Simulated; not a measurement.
**TaNH+ (triplet): correlated methods under varied settings at a displaced geometry (v2)**

What do other methods and options give for TaNH+ (triplet) at this geometry, and how long do they take?

Computed with an electronic-structure code, Gaussian basis. Level: the settings change from run to run.

18 further runs of the same task are left out: 2 for a known fault of the program, 6 that didn't finish, 10 set aside as unsound or not needed. Runs told in other sessions of the task aren't counted.

### Step 1. The geometry

The geometry is a PBE0/def2-TZVP stationary point (not a proven minimum) with its atoms shifted at random (size 0.100 Å). No spin-orbit coupling is included. Elements past krypton take def2 core potentials.

3 atoms, charge 1, spin multiplicity 3.

Atoms are counted from 1 here; the program's logs count them from 0.

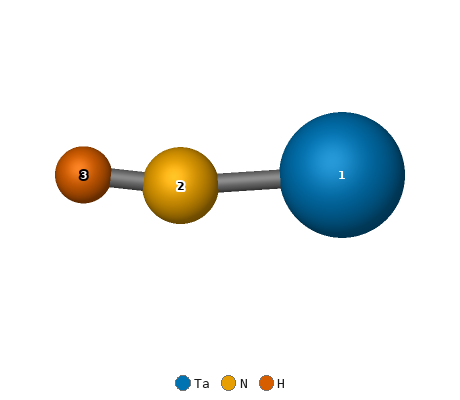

The structure; tantalum blue, nitrogen amber, hydrogen orange; atoms are numbered from 1 in the order of the file.

### Step 2. CCSD on ROHF/def2-SVP

in.yaml reads:

```yaml
crystal:
  periodic: [false, false, false]
  atoms:
    - {symbol: Ta, position_ang: [0.084376, 0.005225, 1.472726]}
    - {symbol: N, position_ang: [-0.080498, 0.013599, -0.224282]}
    - {symbol: H, position_ang: [-0.003878, -0.018825, -1.248444]}
basis:
  gaussian: {orbitals: def2-SVP}
total_charge: 1
magnetization: {spin_polarized: false, initial_magnetization: 2}
correlation: {method: ccsd, electrons: all}
scf: {lower_state_search: full}
output: {forces: true}
```

Run with:

```bash
dft run in.yaml --threads 1 --pin off --events-out ev --progress --plain --max-ram 2393MiB
```

Standard output:

```text
Functional definition: HF
  name "HF"
  cite "Fock, Z. Phys. 61, 126 (1930) doi:10.1007/BF01340294"
  parent pbe
  exchange = exact_x
  correlation = 0
512 factors; integrals over basis functions are off by at most 8.7e-4 eV
mean field evaluation 1: about -3007.6360 eV, gradient 7.9e1 eV
mean field evaluation 2: about -3007.6428 eV, gradient 7.9e1 eV
mean field evaluation 4: about -3019.8644 eV, gradient 2.9e1 eV
mean field evaluation 8: about -3022.2385 eV, gradient 7.5e-1 eV
mean field evaluation 16: about -3022.2401 eV, gradient 5.8e-7 eV
mean field evaluation 32: about -3018.5624 eV, gradient 2.8e0 eV
mean field evaluation 64: about -3022.2399 eV, gradient 8.0e-2 eV
mean field evaluation 96: about -3019.3899 eV, gradient 2.6e-6 eV
mean field evaluation 128: about -3022.2401 eV, gradient 7.6e-7 eV
mean field evaluation 160: about -3022.2401 eV, gradient 5.4e-7 eV
mean field evaluation 192: about -3014.0917 eV, gradient 8.5e-1 eV
mean field evaluation 224: about -3022.2401 eV, gradient 5.3e-7 eV
mean field evaluation 256: about -3022.2401 eV, gradient 4.5e-7 eV
mean field evaluation 288: about -2975.3535 eV, gradient 9.9e2 eV
mean field evaluation 320: about -3022.2158 eV, gradient 1.0e0 eV
mean field evaluation 352: about -3022.2386 eV, gradient 6.9e-1 eV
mean field evaluation 384: about -3022.2401 eV, gradient 7.5e-4 eV
mean field evaluation 416: about -3018.5985 eV, gradient 8.6e-1 eV
mean field evaluation 448: about -3018.6050 eV, gradient 2.4e-2 eV
mean field evaluation 480: about -3022.2211 eV, gradient 7.0e-1 eV
mean field evaluation 512: about -3019.3540 eV, gradient 7.8e-1 eV
mean field evaluation 544: about -3021.2000 eV, gradient 2.1e-1 eV
mean field evaluation 576: about -3015.6241 eV, gradient 4.4e-1 eV
mean field evaluation 608: about -3019.5847 eV, gradient 1.4e-1 eV
mean field evaluation 640: about -3019.2950 eV, gradient 7.8e0 eV
mean field evaluation 672: about -3019.3517 eV, gradient 3.0e0 eV
mean field evaluation 704: about -3019.3916 eV, gradient 1.4e-2 eV
mean field evaluation 736: about -3019.0132 eV, gradient 1.7e1 eV
mean field evaluation 768: about -3018.5367 eV, gradient 3.8e0 eV
mean field evaluation 800: about -3018.6046 eV, gradient 1.6e-2 eV
mean field evaluation 832: about -3018.5806 eV, gradient 2.7e-3 eV
mean field evaluation 864: about -3015.3086 eV, gradient 2.7e1 eV
mean field evaluation 896: about -3014.0751 eV, gradient 7.0e-1 eV
mean field evaluation 928: about -3017.8674 eV, gradient 4.2e-3 eV
mean field evaluation 960: about -3016.7873 eV, gradient 2.3e-1 eV
mean field evaluation 992: about -3017.3082 eV, gradient 5.4e0 eV
mean field evaluation 1024: about -3016.5375 eV, gradient 8.5e0 eV
mean field evaluation 1056: about -3022.2401 eV, gradient 1.5e-3 eV
mean field evaluation 1088: about -3019.2566 eV, gradient 6.7e0 eV
mean field evaluation 1120: about -3018.5829 eV, gradient 1.3e-1 eV
mean field evaluation 1152: about -3018.5937 eV, gradient 4.3e-1 eV
mean field evaluation 1184: about -3017.2202 eV, gradient 9.6e-1 eV
mean field -3022.24012979 eV, -111.0652762217 hartree, gradient 3.1e-10 eV, S^2 2.000000; 26 other end points of the search recorded, 0 dependent functions left out
mean field evaluation 1216: about -3022.3667 eV, gradient 8.2e-1 eV
mean field evaluation 1248: about -3022.1998 eV, gradient 2.0e0 eV
determinant -3022.24012979 eV, -111.0652762217 hartree, with singles and doubles -3032.83321824 eV, -111.4545650422 hartree
determinant -3021.19845017 eV, -111.0269952018 hartree, with singles and doubles -3031.57247118 eV, -111.4082334421 hartree
determinant -3019.60021849 eV, -110.9682612711 hartree, with singles and doubles -3029.99059929 eV, -111.3501007226 hartree
determinant -3019.50085118 eV, -110.9646095898 hartree, with singles and doubles -3029.58753025 eV, -111.3352882085 hartree
determinant -3019.39158398 eV, -110.9605940942 hartree, with singles and doubles -3029.20755826 eV, -111.3213244954 hartree
determinant -3019.38986872 eV, -110.9605310594 hartree, with singles and doubles -3029.20581520 eV, -111.3212604393 hartree
reference -3022.24012979 eV, -111.0652762217 hartree; 11, 9 occupied and 40, 42 virtual orbitals, 512 factors
second order -10.85881029 eV of doubles, -0.07248240 eV of singles
cycle   1  -10.59278941 eV  change    3.0e-4 eV  update   1.7e-3
cycle   2  -10.59348399 eV  change   -6.9e-4 eV  update   1.1e-3
cycle   3  -10.59284620 eV  change    6.4e-4 eV  update   7.2e-4
cycle   4  -10.59339722 eV  change   -5.5e-4 eV  update   1.9e-4
cycle   5  -10.59355539 eV  change   -1.6e-4 eV  update   9.4e-5
cycle   6  -10.59364464 eV  change   -8.9e-5 eV  update   3.1e-5
cycle   7  -10.59363449 eV  change    1.0e-5 eV  update   2.1e-5
cycle   8  -10.59363531 eV  change   -8.2e-7 eV  update   1.4e-5
cycle   9  -10.59362064 eV  change    1.5e-5 eV  update   9.4e-6
cycle  10  -10.59361937 eV  change    1.3e-6 eV  update   6.1e-6
cycle  11  -10.59362889 eV  change   -9.5e-6 eV  update   4.1e-6
cycle  12  -10.59362451 eV  change    4.4e-6 eV  update   2.0e-6
cycle  13  -10.59362482 eV  change   -3.1e-7 eV  update   8.5e-7
cycle  14  -10.59362484 eV  change   -2.3e-8 eV  update   3.7e-7
cycle  15  -10.59362507 eV  change   -2.2e-7 eV  update   1.7e-7
cycle  16  -10.59362508 eV  change   -1.5e-8 eV  update   9.9e-8
cycle  17  -10.59362525 eV  change   -1.7e-7 eV  update   5.4e-8
cycle  18  -10.59362527 eV  change   -2.3e-8 eV  update   3.0e-8
cycle  19  -10.59362527 eV  change  -2.4e-11 eV  update   2.3e-8
cycle  20  -10.59362528 eV  change   -7.3e-9 eV  update   1.8e-8
cycle  21  -10.59362530 eV  change   -1.6e-8 eV  update   1.5e-8
cycle  22  -10.59362529 eV  change    6.8e-9 eV  update   1.5e-8
cycle  23  -10.59362529 eV  change   -3.0e-9 eV  update   1.3e-8
cycle  24  -10.59362529 eV  change  -9.9e-10 eV  update   1.4e-8
cycle  25  -10.59362529 eV  change  -1.5e-10 eV  update   1.2e-8
cycle  26  -10.59362529 eV  change   -1.3e-9 eV  update   1.2e-8
cycle   1  -10.59362497 eV  update   1.1e-7
cycle   2  -10.59362498 eV  change   -6.6e-9 eV  update   3.9e-8
cycle   3  -10.59362491 eV  change    6.3e-8 eV  update   1.8e-8
cycle   4  -10.59362492 eV  change   -7.2e-9 eV  update   1.1e-8
cycle   5  -10.59362491 eV  change    6.4e-9 eV  update   5.0e-9
cycle   6  -10.59362492 eV  change   -1.6e-9 eV  update   2.2e-9
the calculation of the forces begins
mean field evaluation 1280: about -3022.2326 eV, gradient 5.9e-2 eV
Total energy: -3032.83375470 eV, -111.4545847568 hartree
Atom 0 at     0.084376     0.005225     1.472726 Å, force    -0.027578     0.027648     1.383727 eV/Å
Atom 1 at    -0.080498     0.013599    -0.224282 Å, force     0.311904    -0.091489    -1.595860 eV/Å
Atom 2 at    -0.003878    -0.018825    -1.248444 Å, force    -0.284325     0.063841     0.212133 eV/Å
Dipole moment:     0.095428    -0.015233     0.322321 e Å
```

Wall time 42 s (1 thread of Arm Neoverse V1, shared host); peak memory 0.28 GiB.

From the report: correlation -10.5936 eV; T1 0.025; largest double amplitude 0.07.

### Step 3. MP2 on UHF/def2-SVP

in.yaml: that of step 2 with these lines changed.

```diff
@@ -9,5 +9,4 @@
 total_charge: 1
-magnetization: {spin_polarized: false, initial_magnetization: 2}
-correlation: {method: ccsd, electrons: all}
-scf: {lower_state_search: full}
+magnetization: {spin_polarized: true, initial_magnetization: 2}
+correlation: {method: mp2, electrons: outside_noble_gas}
 output: {forces: true}
```

The command is unchanged.

Standard output:

```text
Functional definition: HF
  name "HF"
  cite "Fock, Z. Phys. 61, 126 (1930) doi:10.1007/BF01340294"
  parent pbe
  exchange = exact_x
  correlation = 0
512 factors; integrals over basis functions are off by at most 8.7e-4 eV
mean field evaluation 1: about -3007.7915 eV, gradient 5.7e1 eV
mean field evaluation 2: about -3007.7983 eV, gradient 5.7e1 eV
mean field evaluation 4: about -3022.0996 eV, gradient 5.6e0 eV
mean field evaluation 8: about -3022.3944 eV, gradient 7.4e-1 eV
mean field evaluation 16: about -3022.5103 eV, gradient 2.3e-6 eV
mean field evaluation 32: about -3022.5089 eV, gradient 5.9e-1 eV
mean field evaluation 64: about -3022.5103 eV, gradient 2.6e-5 eV
mean field evaluation 96: about -3022.5103 eV, gradient 1.3e-6 eV
mean field evaluation 128: about -3022.5103 eV, gradient 1.3e-2 eV
mean field evaluation 160: about -3022.5083 eV, gradient 2.1e-1 eV
mean field evaluation 192: about -3022.3068 eV, gradient 1.6e0 eV
mean field -3022.51030830 eV, -111.0752050989 hartree, gradient 1.6e-6 eV, S^2 2.282992; 11 other end points of the search recorded, 0 dependent functions left out
5 core orbitals not correlated: weight in the atoms' cores, before any rotation towards them, 0.977 or more for the frozen orbitals, at most 0.014 for the correlated occupied ones
reference -3022.51030830 eV, -111.0752050989 hartree; 6, 4 occupied and 40, 42 virtual orbitals, 512 factors
second order -6.73598368 eV of doubles, -0.00000000 eV of singles
the calculation of the forces begins
Total energy: -3029.24629198 eV, -111.3227479333 hartree
Atom 0 at     0.084376     0.005225     1.472726 Å, force    -0.516880     0.050849    -3.757376 eV/Å
Atom 1 at    -0.080498     0.013599    -0.224282 Å, force     0.784454    -0.111152     3.543562 eV/Å
Atom 2 at    -0.003878    -0.018825    -1.248444 Å, force    -0.267574     0.060303     0.213815 eV/Å
Dipole moment:     0.130671    -0.017878     0.630732 e Å
```

Wall time 6.5 s (1 thread of Arm Neoverse V1, shared host).

From the report: ⟨S²⟩ of the determinant 2.283 (pure triplet: 2.00).

### Step 4. CCSD(T)/def2-SVP

in.yaml: that of step 3 with these lines changed.

```diff
@@ -10,3 +10,3 @@
 magnetization: {spin_polarized: true, initial_magnetization: 2}
-correlation: {method: mp2, electrons: outside_noble_gas}
-output: {forces: true}
+hamiltonian: {xc: {name: PBE}}
+correlation: {method: ccsd_t, electrons: all}
```

Same command.

Standard output:

```text
Functional definition: PBE
  name "PBE"
  cite "Perdew, Burke & Ernzerhof, Phys. Rev. Lett. 77, 3865 (1996) doi:10.1103/PhysRevLett.77.3865"
  parent pbe
  parameter kappa = 0.804
  parameter beta = 0.06672455060314922
  exchange = pbe_x(kappa = kappa, mu = beta*pi^2/3)
  correlation = pbe_c(beta = beta)
512 factors; integrals over basis functions are off by at most 8.7e-4 eV
mean field evaluation 1: about -3012.5859 eV, gradient 8.7e1 eV
mean field evaluation 2: about -3012.5788 eV, gradient 8.7e1 eV
mean field evaluation 4: about -3032.9452 eV, gradient 4.3e1 eV
mean field evaluation 8: about -3045.8117 eV, gradient 8.1e0 eV
mean field evaluation 16: about -3046.1090 eV, gradient 1.4e-3 eV
mean field evaluation 32: about -3046.1090 eV, gradient 7.2e-6 eV
mean field evaluation 64: about -3012.5859 eV, gradient 8.7e1 eV
mean field evaluation 96: about -3046.1064 eV, gradient 9.2e-1 eV
mean field evaluation 128: about -3046.1090 eV, gradient 6.8e-4 eV
mean field evaluation 160: about -3046.1090 eV, gradient 6.6e-6 eV
mean field evaluation 192: about -2989.2284 eV, gradient 3.5e1 eV
mean field -3046.10902376 eV, -111.9424418965 hartree, gradient 1.4e-10 eV, S^2 2.016347; 7 other end points of the search recorded, 0 dependent functions left out
reference -3021.70882720 eV, -111.0457512117 hartree; 11, 9 occupied and 40, 42 virtual orbitals, 512 factors
second order -11.76708048 eV of doubles, -0.66137635 eV of singles
cycle   1  -10.05541046 eV  change     2.3e0 eV  update   2.3e-1
cycle   2  -10.92675715 eV  change   -8.7e-1 eV  update   1.5e-1
cycle   3  -11.02796885 eV  change   -1.0e-1 eV  update   1.7e-2
cycle   4  -11.03950526 eV  change   -1.2e-2 eV  update   7.9e-3
cycle   5  -11.04579502 eV  change   -6.3e-3 eV  update   3.0e-3
cycle   6  -11.04486098 eV  change    9.3e-4 eV  update   1.4e-3
cycle   7  -11.04349749 eV  change    1.4e-3 eV  update   6.8e-4
cycle   8  -11.04418461 eV  change   -6.9e-4 eV  update   3.1e-4
cycle   9  -11.04443596 eV  change   -2.5e-4 eV  update   1.2e-4
cycle  10  -11.04430475 eV  change    1.3e-4 eV  update   5.5e-5
cycle  11  -11.04430122 eV  change    3.5e-6 eV  update   2.6e-5
cycle  12  -11.04431637 eV  change   -1.5e-5 eV  update   1.2e-5
perturbative correction -0.63125941 eV, -0.0231983555 hartree
Total energy: -3033.38440298 eV, -111.4748207079 hartree
```

Run time: 90 s. Hardware: 1 thread of Arm Neoverse V1, shared host.

From the report: ⟨S²⟩ of the determinant 2.016 (pure triplet: 2.00); correlation -11.6756 eV; T1 0.011; largest double amplitude 0.07. The orbitals are Kohn-Sham ones, so correlation energy and T1 don't compare with those on Hartree-Fock orbitals.

### Step 5. MP2 on ROHF/def2-SVP

in.yaml: that of step 4 with these lines changed.

```diff
@@ -9,4 +9,5 @@
 total_charge: 1
-magnetization: {spin_polarized: true, initial_magnetization: 2}
-hamiltonian: {xc: {name: PBE}}
-correlation: {method: ccsd_t, electrons: all}
+magnetization: {spin_polarized: false, initial_magnetization: 2}
+hamiltonian: {pseudopotentials: {relativity: scalar}}
+correlation: {method: mp2, electrons: valence}
+output: {forces: true}
```

Same command.

Standard output:

```text
Functional definition: HF
  name "HF"
  cite "Fock, Z. Phys. 61, 126 (1930) doi:10.1007/BF01340294"
  parent pbe
  exchange = exact_x
  correlation = 0
512 factors; integrals over basis functions are off by at most 8.7e-4 eV
mean field evaluation 1: about -3008.3769 eV, gradient 7.9e1 eV
mean field evaluation 2: about -3008.3836 eV, gradient 7.9e1 eV
mean field evaluation 4: about -3020.6112 eV, gradient 2.9e1 eV
mean field evaluation 8: about -3022.9824 eV, gradient 7.5e-1 eV
mean field evaluation 16: about -3022.9841 eV, gradient 5.8e-7 eV
mean field evaluation 32: about -3019.2477 eV, gradient 3.3e0 eV
mean field evaluation 64: about -3020.1393 eV, gradient 1.3e-2 eV
mean field evaluation 96: about -3022.9841 eV, gradient 1.1e-2 eV
mean field evaluation 128: about -3022.9841 eV, gradient 7.1e-7 eV
mean field evaluation 160: about -3019.3007 eV, gradient 2.4e0 eV
mean field evaluation 192: about -3022.9840 eV, gradient 1.7e-1 eV
mean field evaluation 224: about -3022.9841 eV, gradient 6.2e-3 eV
mean field evaluation 256: about -3022.9322 eV, gradient 3.8e0 eV
mean field -3022.98408712 eV, -111.0926161494 hartree, gradient 3.1e-10 eV, S^2 2.000000; 14 other end points of the search recorded, 0 dependent functions left out
mean field evaluation 288: about -3023.2552 eV, gradient 1.1e-1 eV
mean field evaluation 320: about -3023.2555 eV, gradient 5.3e-4 eV
1 core orbitals not correlated: weight in the atoms' cores, before any rotation towards them, 1.000 or more for the frozen orbitals, at most 0.000 for the correlated occupied ones
reference -3022.98408712 eV, -111.0926161494 hartree; 10, 8 occupied and 40, 42 virtual orbitals, 512 factors
second order -10.79181078 eV of doubles, -0.07247482 eV of singles
the calculation of the forces begins
Total energy: -3033.84837272 eV, -111.4918712813 hartree
Relativity: scalar
Atom 0 at     0.084376     0.005225     1.472726 Å, force     0.023671     0.026127     1.979973 eV/Å
Atom 1 at    -0.080498     0.013599    -0.224282 Å, force     0.252540    -0.084206    -1.935694 eV/Å
Atom 2 at    -0.003878    -0.018825    -1.248444 Å, force    -0.276211     0.058079    -0.044278 eV/Å
Dipole moment:     0.080989    -0.014450     0.176876 e Å
```

Wall time 8.5 s (1 thread of Arm Neoverse V1, shared host).

### Step 6. CCSD/def2-SVP

in.yaml reads:

```yaml
crystal:
  periodic: [false, false, false]
  atoms:
    - {symbol: Ta, position_ang: [0.084376, 0.005225, 1.472726]}
    - {symbol: N, position_ang: [-0.080498, 0.013599, -0.224282]}
    - {symbol: H, position_ang: [-0.003878, -0.018825, -1.248444]}
basis:
  gaussian: {orbitals: def2-SVP, fitting: {mean_field: def2-universal-jkfit}}
total_charge: 1
magnetization: {spin_polarized: false, initial_magnetization: 2}
hamiltonian: {xc: {name: B3LYP}}
correlation: {method: ccsd, electrons: outside_noble_gas}
```

Launched as before.

Standard output:

```text
Functional definition: B3LYP
  name "B3LYP"
  cite "Stephens, Devlin, Chabalowski & Frisch, J. Phys. Chem. 98, 11623 (1994) doi:10.1021/j100096a001"
  cite "Becke, Phys. Rev. A 38, 3098 (1988) doi:10.1103/PhysRevA.38.3098"
  cite "Lee, Yang & Parr, Phys. Rev. B 37, 785 (1988) doi:10.1103/PhysRevB.37.785"
  cite "Vosko, Wilk & Nusair, Can. J. Phys. 58, 1200 (1980) doi:10.1139/p80-159"
  parameter a0 = 0.2
  parameter ax = 0.72
  parameter ac = 0.81
  exchange = (1 - a0 - ax)*slater_x + ax*b88_x + a0*exact_x
  correlation = (1 - ac)*vwn_rpa_c + ac*lyp_c
322 factors; integrals over basis functions are off by at most 1.8e-1 eV
mean field evaluation 1: about -3018.3850 eV, gradient 1.1e2 eV
mean field evaluation 2: about -3018.3846 eV, gradient 1.1e2 eV
mean field evaluation 4: about -3038.8462 eV, gradient 4.7e1 eV
mean field evaluation 8: about -3047.3543 eV, gradient 8.8e-1 eV
mean field evaluation 16: about -3047.3561 eV, gradient 8.0e-6 eV
mean field evaluation 32: about -3047.3561 eV, gradient 2.7e-6 eV
mean field evaluation 64: about -3047.3561 eV, gradient 4.4e-6 eV
mean field evaluation 96: about -3047.3561 eV, gradient 2.0e-6 eV
mean field evaluation 128: about -3047.3561 eV, gradient 2.2e-3 eV
mean field evaluation 160: about -2999.0282 eV, gradient 4.5e1 eV
mean field -3047.35612208 eV, -111.9882719144 hartree, gradient 4.0e-10 eV, S^2 2.000000; 5 other end points of the search recorded, 0 dependent functions left out
mean field evaluation 192: about -3020.9808 eV, gradient 6.9e0 eV
mean field evaluation 224: about -3014.9765 eV, gradient 1.0e0 eV
5 core orbitals not correlated: weight in the atoms' cores, before any rotation towards them, 0.980 or more for the frozen orbitals, at most 0.012 for the correlated occupied ones
reference -3021.78390115 eV, -111.0485101284 hartree; 6, 4 occupied and 40, 42 virtual orbitals, 322 factors
second order -8.11473773 eV of doubles, -0.39592946 eV of singles
cycle   1  -6.77674436 eV  change     1.7e0 eV  update   2.0e-1
cycle   2  -7.45885691 eV  change   -6.8e-1 eV  update   1.2e-1
cycle   3  -7.54276704 eV  change   -8.4e-2 eV  update   2.1e-2
cycle   4  -7.55668377 eV  change   -1.4e-2 eV  update   1.0e-2
cycle   5  -7.56552578 eV  change   -8.8e-3 eV  update   4.1e-3
cycle   6  -7.56417821 eV  change    1.3e-3 eV  update   1.7e-3
cycle   7  -7.56278065 eV  change    1.4e-3 eV  update   7.5e-4
cycle   8  -7.56389233 eV  change   -1.1e-3 eV  update   3.0e-4
cycle   9  -7.56393150 eV  change   -3.9e-5 eV  update   1.0e-4
cycle  10  -7.56382169 eV  change    1.1e-4 eV  update   4.7e-5
cycle  11  -7.56383289 eV  change   -1.1e-5 eV  update   2.4e-5
cycle  12  -7.56385024 eV  change   -1.7e-5 eV  update   1.2e-5
cycle  13  -7.56384151 eV  change    8.7e-6 eV  update   4.9e-6
Total energy: -3029.34774266 eV, -111.3264761771 hartree
```

It took 82 s on 1 thread of Arm Neoverse V1, shared host.

From the report: correlation -7.5638 eV; T1 0.020; largest double amplitude 0.07. The orbitals are Kohn-Sham ones, so correlation energy and T1 don't compare with those on Hartree-Fock orbitals.

### Step 7. The runs in one table

| level | correlated | functions | energy (eV) | time |
| --- | --- | --- | --- | --- |
| CCSD on ROHF/def2-SVP | all | 51 | -3032.8338 | 42 s |
| MP2 on UHF/def2-SVP | outside noble gas | 51 | -3029.2463 | 6.5 s |
| CCSD(T)/def2-SVP (on PBE orbitals) | all | 51 | -3033.3844 | 90 s |
| MP2 on ROHF/def2-SVP (relativity set) | valence | 51 | -3033.8484 | 8.5 s |
| CCSD/def2-SVP (on B3LYP orbitals) | outside noble gas | 51 | -3029.3477 | 82 s |

### Step 8. Outcome

```
quantity                                     value
    runs                                         5
quickest                MP2 on UHF/def2-SVP, 6.5 s
 slowest  CCSD(T)/def2-SVP (on PBE orbitals), 90 s
```

**Reading.** Total energies in different bases, with other cores or another treatment of relativity can't be set against each other. CCSD(T)/def2-SVP (on PBE orbitals) took 14 times as long as MP2 on UHF/def2-SVP; the jobs differ in more than the method.
